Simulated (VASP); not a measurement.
# CaO: infrared lines

CaO, cubic, space group Fm3̄m (No. 225), a = 4.719 Å. The modes were computed with LDA in VASP (16 × 16 × 16 k-points), at the computed lattice constants. Each line is drawn with a width of 8 cm⁻¹, chosen for the plot; the lines are those of transverse modes, and the longitudinal ones of polar modes lie higher.

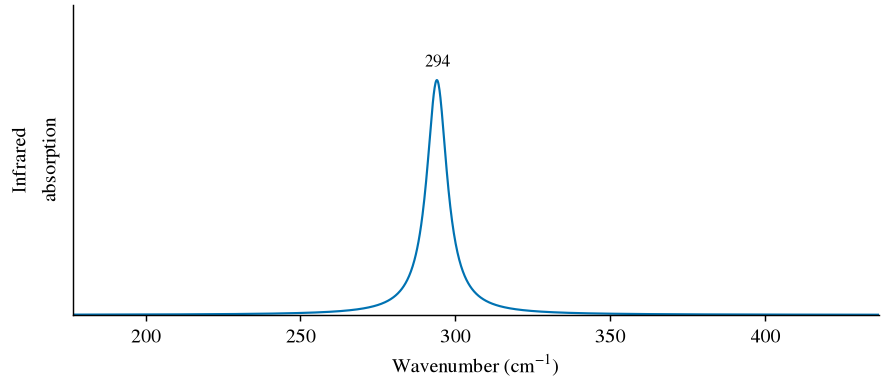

With two atoms in the primitive cell there are 3 optical modes. The two transverse ones lie at 294.0 cm⁻¹; the longitudinal one is lifted by its electric field.

Cost of the run (VASP, DFPT phonons and dielectric response, LDA, CaO, 2 atoms, k-mesh 16×16×16, cutoff 560 eV): 3.3 min of wall time on 4 MPI ranks of Intel Xeon 6975P-C (Granite Rapids), shared host.
